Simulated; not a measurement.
**Geometry relaxation of C₃H₁₁GeN**

- system: C₃H₁₁GeN
- method: RKS PBE0-D4/def2-SVP

The geometry: GFN2-xTB start. Figures and captions count atoms from 1; the log counts them from 0 in places.

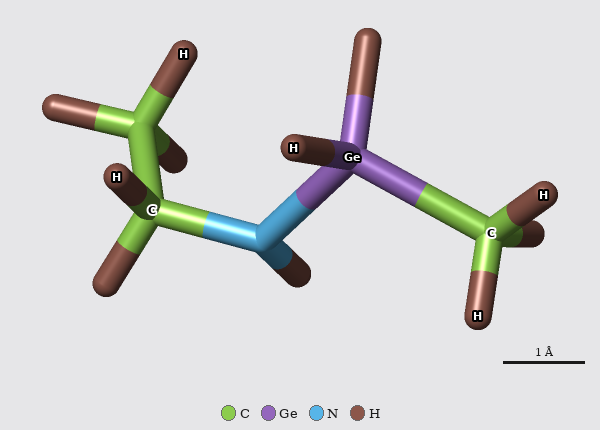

The starting structure (stick view, seen at a tilt). Sticks mark near contacts. Bond lengths as drawn: C–C 1.53 Å, C–Ge 1.96 Å, C–H 1.09 to 1.10 Å, C–N 1.45 Å, Ge–H 1.51 to 1.52 Å, Ge–N 1.82 Å and H–N 1.01 Å.

**Results in brief**

```tsv
quantity	value
outcome	converged
total energy	−61275.7913 eV
mean-field energy	−61275.5255 eV
dispersion energy	−0.2658 eV
HOMO	−6.29 eV
LUMO	1.38 eV
largest force (length of the vector) at the end	0.015 eV/Å
dipole moment	0.83 D
hardware	4 threads of Arm Neoverse V1, 23 GiB of memory available, shared host
wall time	26 s (CPU time 95 s)
peak memory	0.38 GiB
```

**Input**
```yaml
crystal:
  periodic: [false, false, false]
  atoms:
    - {symbol: C, position_ang: [-0.125530, 2.787440, -0.470940]}
    - {symbol: C, position_ang: [0.247590, -1.628200, -0.436560]}
    - {symbol: C, position_ang: [-0.514950, -2.241840, 0.735350]}
    - {symbol: Ge, position_ang: [0.618550, 1.130740, 0.275110]}
    - {symbol: N, position_ang: [-0.084670, -0.240260, -0.689570]}
    - {symbol: H, position_ang: [0.377320, 1.060700, 1.777430]}
    - {symbol: H, position_ang: [2.105490, 0.996830, 0.084860]}
    - {symbol: H, position_ang: [0.363130, 3.659570, -0.046550]}
    - {symbol: H, position_ang: [-1.189670, 2.864560, -0.261150]}
    - {symbol: H, position_ang: [0.011340, 2.809330, -1.548810]}
    - {symbol: H, position_ang: [-1.067120, -0.147460, -0.913170]}
    - {symbol: H, position_ang: [0.047970, -2.208580, -1.345540]}
    - {symbol: H, position_ang: [1.321040, -1.673490, -0.235580]}
    - {symbol: H, position_ang: [-0.306400, -1.681980, 1.645570]}
    - {symbol: H, position_ang: [-0.217220, -3.276950, 0.882820]}
    - {symbol: H, position_ang: [-1.586900, -2.210430, 0.546740]}
basis:
  gaussian: {orbitals: def2-SVP}
hamiltonian: {xc: pbe0, dispersion: d4}
scf: {lower_state_search: "off"}
output: {orbitals: {seedname: orbitals}}
relax: {f_tol: 0.02, max_steps: 100}
```

Launch command:
```bash
dft run in.yaml --threads 4 --pin off --events-out ev --progress --plain --max-ram 4787MiB
```

**Output**
```
Functional definition: PBE0
  name "PBE0"
  cite "Adamo & Barone, J. Chem. Phys. 110, 6158 (1999) doi:10.1063/1.478522"
  cite "Perdew, Burke & Ernzerhof, Phys. Rev. Lett. 77, 3865 (1996) doi:10.1103/PhysRevLett.77.3865"
  parent pbe
  parameter a = 0.25
  parameter kappa = 0.804
  parameter beta = 0.06672455060314922
  exchange = (1 - a)*pbe_x(kappa = kappa, mu = beta*pi^2/3) + a*exact_x
  correlation = pbe_c(beta = beta)
these checks for a lower state are left out or cut short: stability, starts, cluster_reference, orbital_swaps, neighbouring_geometries, increment
1602 factors; integrals over basis functions are off by at most 5.0e-4 eV
mean field evaluation 1: about -61265.0428 eV, gradient 6.8e1 eV
mean field evaluation 2: about -61257.6049 eV, gradient 8.7e1 eV
mean field evaluation 4: about -61275.3881 eV, gradient 4.0e0 eV
mean field evaluation 8: about -61275.4496 eV, gradient 2.0e-1 eV
mean field evaluation 16: about -61275.4497 eV, gradient 7.0e-6 eV
mean field -61275.44968197 eV, -2251.8312418207 hartree, gradient 7.1e-6 eV, S^2 0.000000; 0 other end points of the search recorded, 0 dependent functions left out
the calculation of the forces begins
reference -61275.44971416 eV, -2251.8312430040 hartree; 34, 34 occupied and 109, 109 virtual orbitals, 1602 factors
relax step   1: F+E_penalty+E_count = -61275.71660768 eV  Δ(F+E_penalty+E_count) = +0.000e0 eV  max|allowed force component| = 7.358e-1 eV/Å  Δτ_max = 0.0000 Å  (15 SCF iters, accepted)
these checks for a lower state are left out or cut short: stability, starts, cluster_reference, orbital_swaps, neighbouring_geometries, increment
1602 factors; integrals over basis functions are off by at most 5.0e-4 eV
mean field -61275.51767411 eV, -2251.8337404858 hartree, gradient 1.7e-6 eV, S^2 0.000000; 0 other end points of the search recorded, 0 dependent functions left out
[... from here on the field's lines of each further geometry are left out, up to the last ...]
relax step   2: F+E_penalty+E_count = -61275.78327721 eV  Δ(F+E_penalty+E_count) = -6.667e-2 eV  max|allowed force component| = 3.172e-1 eV/Å  Δτ_max = 0.0776 Å  (19 SCF iters, accepted)
relax step   3: F+E_penalty+E_count = -61275.78859946 eV  Δ(F+E_penalty+E_count) = -5.322e-3 eV  max|allowed force component| = 1.307e-1 eV/Å  Δτ_max = 0.0238 Å  (19 SCF iters, accepted)
relax step   4: F+E_penalty+E_count = -61275.78918848 eV  Δ(F+E_penalty+E_count) = -5.890e-4 eV  max|allowed force component| = 1.037e-1 eV/Å  Δτ_max = 0.0335 Å  (19 SCF iters, accepted)
relax step   5: F+E_penalty+E_count = -61275.78980000 eV  Δ(F+E_penalty+E_count) = -6.115e-4 eV  max|allowed force component| = 3.540e-2 eV/Å  Δτ_max = 0.0114 Å  (13 SCF iters, accepted)
relax step   6: F+E_penalty+E_count = -61275.79000730 eV  Δ(F+E_penalty+E_count) = -2.073e-4 eV  max|allowed force component| = 8.103e-2 eV/Å  Δτ_max = 0.0471 Å  (18 SCF iters, accepted)
relax step   7: F+E_penalty+E_count = -61275.79064586 eV  Δ(F+E_penalty+E_count) = -6.386e-4 eV  max|allowed force component| = 2.052e-2 eV/Å  Δτ_max = 0.0240 Å  (19 SCF iters, accepted)
relax step   8: F+E_penalty+E_count = -61275.79099613 eV  Δ(F+E_penalty+E_count) = -3.503e-4 eV  max|allowed force component| = 3.837e-2 eV/Å  Δτ_max = 0.0381 Å  (18 SCF iters, accepted)
relax step   9: F+E_penalty+E_count = -61275.79107640 eV  Δ(F+E_penalty+E_count) = -8.027e-5 eV  max|allowed force component| = 3.787e-2 eV/Å  Δτ_max = 0.0496 Å  (18 SCF iters, accepted)
the calculation of the forces begins
reference -61275.52562154 eV, -2251.8340325486 hartree; 34, 34 occupied and 109, 109 virtual orbitals, 1602 factors
relax step  10: F+E_penalty+E_count = -61275.79125243 eV  Δ(F+E_penalty+E_count) = -1.760e-4 eV  max|allowed force component| = 2.620e-2 eV/Å  Δτ_max = 0.0052 Å  (13 SCF iters, accepted)
these checks for a lower state are left out or cut short: stability, starts, cluster_reference, orbital_swaps, neighbouring_geometries, increment
1602 factors; integrals over basis functions are off by at most 5.1e-4 eV
mean field -61275.52549419 eV, -2251.8340278684 hartree, gradient 2.8e-6 eV, S^2 0.000000; 0 other end points of the search recorded, 0 dependent functions left out
the calculation of the forces begins
reference -61275.52552635 eV, -2251.8340290504 hartree; 34, 34 occupied and 109, 109 virtual orbitals, 1602 factors
relax step  11: F+E_penalty+E_count = -61275.79127959 eV  Δ(F+E_penalty+E_count) = -2.716e-5 eV  max|allowed force component| = 1.465e-2 eV/Å  Δτ_max = 0.0034 Å  (13 SCF iters, accepted)
```

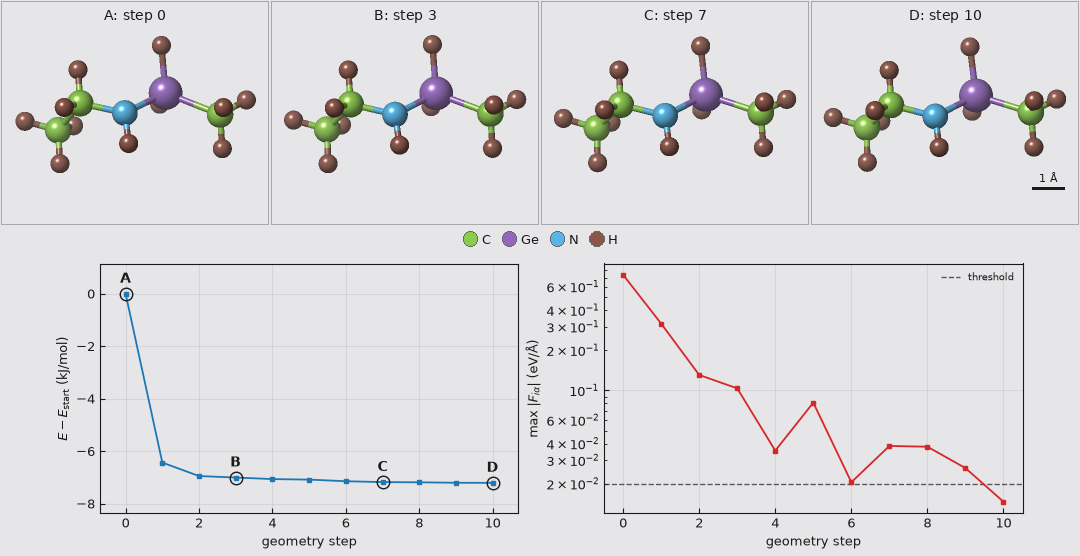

Frames of the relaxation (ball-and-stick view, seen at a tilt) above the curves, on which the letters mark them (the first geometry is step 0 here and step 1 in the log).

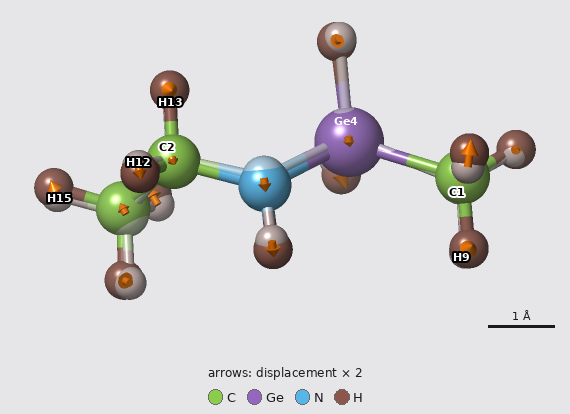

Start (faint) and end (solid) with the displacements as orange arrows, magnified 2 times (ball-and-stick view, seen at a tilt). The two geometries are laid on each other by the best rigid fit. The largest move after the best rigid fit is that of H6, 0.24 Å. By element the largest moves are H 0.24 Å, N 0.11 Å, C 0.10 Å, Ge 0.08 Å. Among the contacts that change: Ge4–H7 1.505 → 1.542 Å, Ge4–H6 1.523 → 1.554 Å, Ge4–N5 1.818 → 1.837 Å, C1–Ge4 1.963 → 1.946 Å. Among the angles that change: H12–C2–H13 108.0° → 105.2°. The energy falls by 7.20 kJ/mol in 10 geometry steps. The largest force component goes from 0.74 to 0.015 eV/Å. (Atoms are counted from 1 in the order of the input.)

```
Total energy: -61275.79131176 eV, -2251.8437964840 hartree
Atom 0 at    -0.058195     2.809875    -0.510084 Å, force     0.000381     0.002735     0.000550 eV/Å
Atom 1 at     0.190309    -1.606822    -0.464103 Å, force    -0.007469     0.005183     0.003989 eV/Å
Atom 2 at    -0.430819    -2.284663     0.751485 Å, force     0.001775    -0.004562    -0.000552 eV/Å
Atom 3 at     0.540269     1.145576     0.301524 Å, force    -0.010214    -0.006062    -0.007748 eV/Å
Atom 4 at    -0.192679    -0.227682    -0.674424 Å, force    -0.005611     0.001709    -0.007498 eV/Å
Atom 5 at     0.156858     1.139962     1.807250 Å, force    -0.002762     0.001119     0.013259 eV/Å
Atom 6 at     2.067754     0.959535     0.198955 Å, force     0.014652    -0.001575    -0.000277 eV/Å
Atom 7 at     0.395030     3.672268    -0.000174 Å, force    -0.000621     0.004997    -0.001093 eV/Å
Atom 8 at    -1.151798     2.903469    -0.434453 Å, force    -0.001450     0.001988    -0.000818 eV/Å
Atom 9 at     0.224440     2.834007    -1.571982 Å, force    -0.000406     0.002143    -0.002310 eV/Å
Atom 10 at    -1.187617    -0.126618    -0.857056 Å, force     0.005962     0.000551     0.002442 eV/Å
Atom 11 at    -0.054536    -2.191713    -1.370237 Å, force    -0.000021    -0.003171    -0.002825 eV/Å
Atom 12 at     1.290754    -1.646922    -0.381948 Å, force     0.006983    -0.002786    -0.000715 eV/Å
Atom 13 at    -0.155156    -1.764505     1.682776 Å, force    -0.000189    -0.000777     0.002256 eV/Å
Atom 14 at    -0.103506    -3.333199     0.838693 Å, force     0.000258    -0.001807     0.001494 eV/Å
Atom 15 at    -1.531136    -2.282589     0.683789 Å, force    -0.001268     0.000315    -0.000154 eV/Å
Dipole moment:    -0.170065     0.021406    -0.015542 e Å
Checks for a lower state left out: stability, starts, cluster_reference, orbital_swaps, neighbouring_geometries, increment
```

**Trajectory as extended XYZ (Å, eV, eV/Å), 7 of the 11 frames kept, from step=1 to step=11**
```
16
Properties=species:S:1:pos:R:3:forces:R:3 step=1 energy=-61275.71661
C    -0.1255    2.7874   -0.4709    0.2490  -0.5306   0.2339
C     0.2476   -1.6282   -0.4366   -0.4266   0.4495   0.3704
C    -0.5150   -2.2418    0.7353    0.4483   0.2224  -0.5156
Ge    0.6186    1.1307    0.2751   -0.3745   0.5140  -0.3393
N    -0.0847   -0.2403   -0.6896   -0.2120  -0.4072  -0.2807
H     0.3773    1.0607    1.7774   -0.2062   0.0107   0.5283
H     2.1055    0.9968    0.0849    0.7358   0.0547  -0.1187
H     0.3631    3.6596   -0.0466    0.2373   0.3600   0.2283
H    -1.1897    2.8646   -0.2611   -0.4392  -0.0182   0.1263
H     0.0113    2.8093   -1.5488    0.0937  -0.0529  -0.4448
H    -1.0671   -0.1475   -0.9132   -0.2057   0.1584  -0.0639
H     0.0480   -2.2086   -1.3455    0.1080  -0.2064  -0.2213
H     1.3210   -1.6735   -0.2356    0.3713  -0.1844  -0.0518
H    -0.3064   -1.6820    1.6456    0.0139   0.1505   0.4130
H    -0.2172   -3.2769    0.8828    0.0539  -0.5009   0.1544
H    -1.5869   -2.2104    0.5467   -0.4470  -0.0195  -0.0187
16
Properties=species:S:1:pos:R:3:forces:R:3 step=3 energy=-61275.78860
C    -0.1076    2.7959   -0.4809    0.0001  -0.0197   0.0116
C     0.2273   -1.6211   -0.4331   -0.0474   0.0698   0.0411
C    -0.5047   -2.2665    0.7402    0.0357   0.0254  -0.0471
Ge    0.6169    1.1486    0.2643    0.0273   0.0337   0.0232
N    -0.1167   -0.2368   -0.6895    0.0007  -0.1307  -0.0166
H     0.3319    1.0923    1.7932   -0.0068   0.0097  -0.0288
H     2.1459    1.0479    0.0712   -0.0134  -0.0094   0.0019
H     0.3704    3.6712   -0.0170   -0.0125  -0.0068  -0.0059
H    -1.1904    2.8550   -0.2935    0.0097   0.0160  -0.0108
H     0.0664    2.8291   -1.5665   -0.0009  -0.0030   0.0239
H    -1.1023   -0.1229   -0.9101    0.0065   0.0298   0.0072
H     0.0437   -2.2159   -1.3473    0.0011  -0.0075  -0.0011
H     1.3169   -1.6797   -0.2627   -0.0024   0.0059  -0.0050
H    -0.3015   -1.7285    1.6800   -0.0014  -0.0099  -0.0046
H    -0.2011   -3.3172    0.8750   -0.0047   0.0000   0.0048
H    -1.5951   -2.2514    0.5767    0.0082  -0.0033   0.0062
16
Properties=species:S:1:pos:R:3:forces:R:3 step=4 energy=-61275.78919
C    -0.0989    2.7977   -0.4871    0.0040  -0.0045   0.0015
C     0.2170   -1.6156   -0.4333    0.0793  -0.0045  -0.1037
C    -0.4911   -2.2725    0.7394   -0.0600  -0.0465   0.0931
Ge    0.6057    1.1492    0.2713   -0.0172  -0.0039   0.0123
N    -0.1330   -0.2362   -0.6810    0.0405   0.0618   0.0029
H     0.3016    1.1065    1.7955    0.0012   0.0049  -0.0031
H     2.1338    1.0287    0.0925    0.0016  -0.0027   0.0001
H     0.3784    3.6714   -0.0201   -0.0017   0.0034  -0.0014
H    -1.1835    2.8679   -0.3164    0.0034   0.0002  -0.0030
H     0.0908    2.8253   -1.5696    0.0009   0.0049  -0.0004
H    -1.1166   -0.1165   -0.9010   -0.0556   0.0036  -0.0056
H     0.0284   -2.2075   -1.3485   -0.0013  -0.0140  -0.0094
H     1.3089   -1.6685   -0.2772    0.0121  -0.0017  -0.0043
H    -0.2777   -1.7426    1.6812   -0.0058  -0.0035   0.0101
H    -0.1801   -3.3226    0.8614    0.0033  -0.0009   0.0031
H    -1.5837   -2.2647    0.5931   -0.0048   0.0035   0.0078
16
Properties=species:S:1:pos:R:3:forces:R:3 step=6 energy=-61275.79001
C    -0.0901    2.7986   -0.4898    0.0071  -0.0148   0.0168
C     0.2125   -1.6168   -0.4513    0.0310  -0.0067  -0.0114
C    -0.4735   -2.2644    0.7455    0.0054  -0.0013   0.0098
Ge    0.5872    1.1415    0.2785   -0.0099   0.0264  -0.0053
N    -0.1406   -0.2351   -0.6980    0.0670  -0.0332   0.0301
H     0.2516    1.0940    1.7960   -0.0022   0.0092  -0.0059
H     2.1181    1.0123    0.1318   -0.0056  -0.0088  -0.0070
H     0.3774    3.6686   -0.0062   -0.0003  -0.0025  -0.0003
H    -1.1786    2.8723   -0.3475    0.0008  -0.0011  -0.0014
H     0.1272    2.8309   -1.5669    0.0042  -0.0016   0.0004
H    -1.1314   -0.1244   -0.8875   -0.0810   0.0247  -0.0292
H     0.0008   -2.2139   -1.3587    0.0008   0.0117   0.0105
H     1.3079   -1.6713   -0.3181   -0.0098  -0.0038  -0.0086
H    -0.2339   -1.7276    1.6775   -0.0099  -0.0128   0.0031
H    -0.1654   -3.3156    0.8695   -0.0034   0.0176  -0.0070
H    -1.5695   -2.2492    0.6251    0.0056  -0.0030   0.0053
16
Properties=species:S:1:pos:R:3:forces:R:3 step=8 energy=-61275.79100
C    -0.0717    2.8072   -0.5022   -0.0113   0.0025  -0.0214
C     0.1996   -1.6114   -0.4575   -0.0069  -0.0138   0.0118
C    -0.4494   -2.2796    0.7501   -0.0018   0.0033  -0.0099
Ge    0.5602    1.1454    0.2901    0.0057  -0.0107  -0.0004
N    -0.1719   -0.2316   -0.6832   -0.0211   0.0384   0.0121
H     0.2018    1.1271    1.8025   -0.0093  -0.0030   0.0036
H     2.0899    0.9808    0.1685   -0.0029  -0.0001  -0.0078
H     0.3853    3.6725   -0.0005    0.0000  -0.0017   0.0016
H    -1.1647    2.8917   -0.4019    0.0202  -0.0036  -0.0017
H     0.1870    2.8379   -1.5706   -0.0053   0.0004   0.0153
H    -1.1658   -0.1223   -0.8707    0.0318  -0.0213   0.0019
H    -0.0301   -2.2013   -1.3648   -0.0032   0.0040   0.0074
H     1.2987   -1.6573   -0.3545   -0.0127   0.0025   0.0025
H    -0.1914   -1.7569    1.6852    0.0051   0.0046  -0.0094
H    -0.1292   -3.3292    0.8495    0.0008  -0.0021  -0.0021
H    -1.5484   -2.2732    0.6599    0.0112   0.0006  -0.0036
16
Properties=species:S:1:pos:R:3:forces:R:3 step=9 energy=-61275.79108
C    -0.0580    2.8105   -0.5104   -0.0240   0.0048  -0.0198
C     0.1905   -1.6070   -0.4634   -0.0060  -0.0044   0.0125
C    -0.4314   -2.2862    0.7524   -0.0074   0.0055  -0.0126
Ge    0.5416    1.1460    0.3025   -0.0043  -0.0036  -0.0266
N    -0.1914   -0.2275   -0.6744   -0.0249   0.0188   0.0052
H     0.1546    1.1409    1.8086    0.0155   0.0000  -0.0076
H     2.0702    0.9610    0.1931   -0.0108   0.0018   0.0194
H     0.3931    3.6733    0.0010   -0.0044   0.0004  -0.0029
H    -1.1531    2.9029   -0.4367    0.0379  -0.0016  -0.0021
H     0.2264    2.8370   -1.5729   -0.0080  -0.0053   0.0344
H    -1.1869   -0.1230   -0.8561    0.0347  -0.0205   0.0056
H    -0.0546   -2.1919   -1.3699    0.0006   0.0014   0.0081
H     1.2918   -1.6482   -0.3817   -0.0192   0.0014   0.0009
H    -0.1562   -1.7692    1.6860    0.0023   0.0020  -0.0137
H    -0.1043   -3.3351    0.8373   -0.0035   0.0005   0.0003
H    -1.5324   -2.2835    0.6846    0.0216  -0.0010  -0.0010
16
Properties=species:S:1:pos:R:3:forces:R:3 step=11 energy=-61275.79128
C    -0.0582    2.8099   -0.5101    0.0004   0.0027   0.0006
C     0.1903   -1.6068   -0.4641   -0.0075   0.0052   0.0040
C    -0.4308   -2.2847    0.7515    0.0018  -0.0046  -0.0006
Ge    0.5403    1.1456    0.3015   -0.0102  -0.0061  -0.0077
N    -0.1927   -0.2277   -0.6744   -0.0056   0.0017  -0.0075
H     0.1569    1.1400    1.8073   -0.0028   0.0011   0.0133
H     2.0678    0.9595    0.1990    0.0147  -0.0016  -0.0003
H     0.3950    3.6723   -0.0002   -0.0006   0.0050  -0.0011
H    -1.1518    2.9035   -0.4345   -0.0014   0.0020  -0.0008
H     0.2244    2.8340   -1.5720   -0.0004   0.0021  -0.0023
H    -1.1876   -0.1266   -0.8571    0.0060   0.0006   0.0024
H    -0.0545   -2.1917   -1.3702    0.0000  -0.0032  -0.0028
H     1.2908   -1.6469   -0.3819    0.0070  -0.0028  -0.0007
H    -0.1552   -1.7645    1.6828   -0.0002  -0.0008   0.0023
H    -0.1035   -3.3332    0.8387    0.0003  -0.0018   0.0015
H    -1.5311   -2.2826    0.6838   -0.0013   0.0003  -0.0002
```

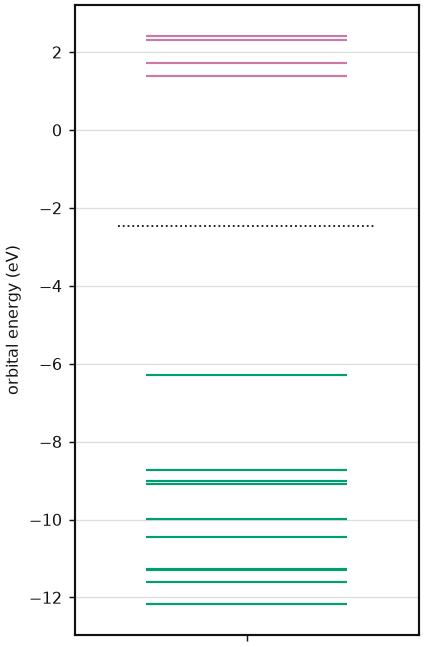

Orbital energies near the frontier; the dotted line parts filled from empty levels, and levels within 0.02 eV of each other stand side by side. Highest filled −6.29 eV, lowest empty 1.38 eV, 7.67 eV apart.

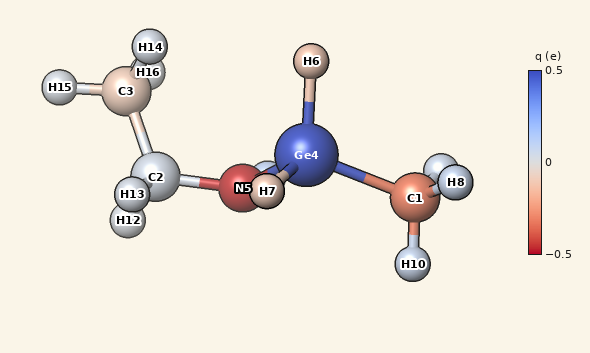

Mulliken charges, as the colour of each atom (ball-and-stick view, seen at a tilt; atoms are numbered from 1 in the order of the input; Mulliken charges depend strongly on the basis). By element: C −0.31 to +0.05, Ge +0.47, N −0.46 and H −0.11 to +0.13 e.
